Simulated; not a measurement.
# C on the Li site in LiF: how the atoms around it move

C on the Li site in LiF, a crystal with space group Fm3̄m: charge state +2, in a supercell of 54 atoms whose total spin moment was set to 1 μB. The atoms were relaxed with PBEsol.

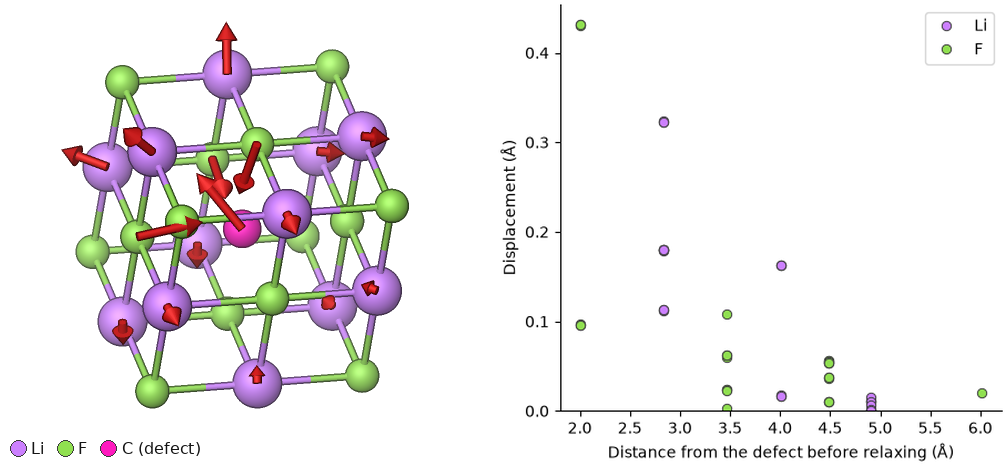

Left: the surroundings of the defect before relaxing, with arrows 3 times as long as the displacements. Right: how far each other atom moves.

The nearest neighbours of the C atom are six F. Some of them move toward it and others away: F from 2.00 Å to 1.35–2.38 Å. C itself leaves the site's centre by 0.44 Å. The largest displacement of another atom is 0.43 Å; beyond 4.2 Å, half the shortest distance between a defect and its periodic image, no atom moves by more than 0.06 Å.

Run time: 97 s on 4 threads of Arm Neoverse V1, shared host (relaxation of atoms, PBEsol, spin-polarised, Li26CF27, 54 atoms, charge +2, k-mesh 1×1×1, cutoff 420 eV).
